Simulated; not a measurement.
# Au: phonon dispersion

Gold (Au) in the cubic space group Fm3̄m, with a = 4.048 Å. Frequencies computed with LDA from force constants that density-functional perturbation theory gave on 4 × 4 × 4 wavevectors (a plane-wave cutoff of 420 eV and 20 × 20 × 20 k-points), at the computed lattice constants. The density of states is smoothed a little.

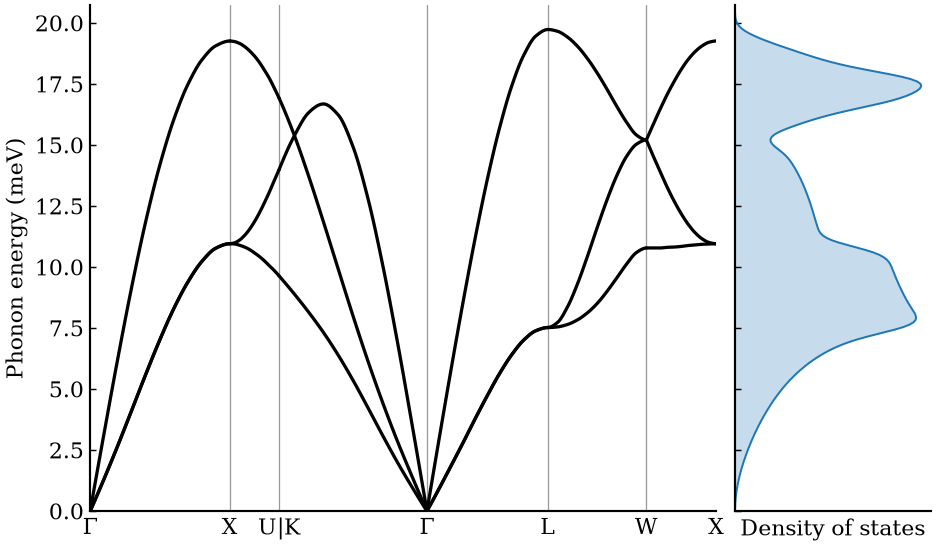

## Exercises

1. What is the highest frequency on the path, in meV and in THz?
2. What do the slopes of the acoustic branches at Γ tell?
3. Which of the acoustic branches coincide along a line from Γ?
4. How many atoms does the primitive cell hold, judging by the number of branches?

## Answers

1. 19.7 meV, which is 4.77 THz.
2. The slopes of the acoustic branches next to Γ give speeds of sound towards X of 1.3 km/s for the two transverse waves and 3.1 km/s for the longitudinal one.
3. Along Γ–X, for example, the two lowest branches coincide: they are the transverse acoustic pair, which reaches 11.0 meV at X.
4. One: there are 3 branches, three for each atom.

The run (DFPT phonons, LDA, Au, 1 atom, k-mesh 20×20×20, cutoff 420 eV, q-mesh 4×4×4) took 80 s on 8 threads of Arm Neoverse V2, shared host.
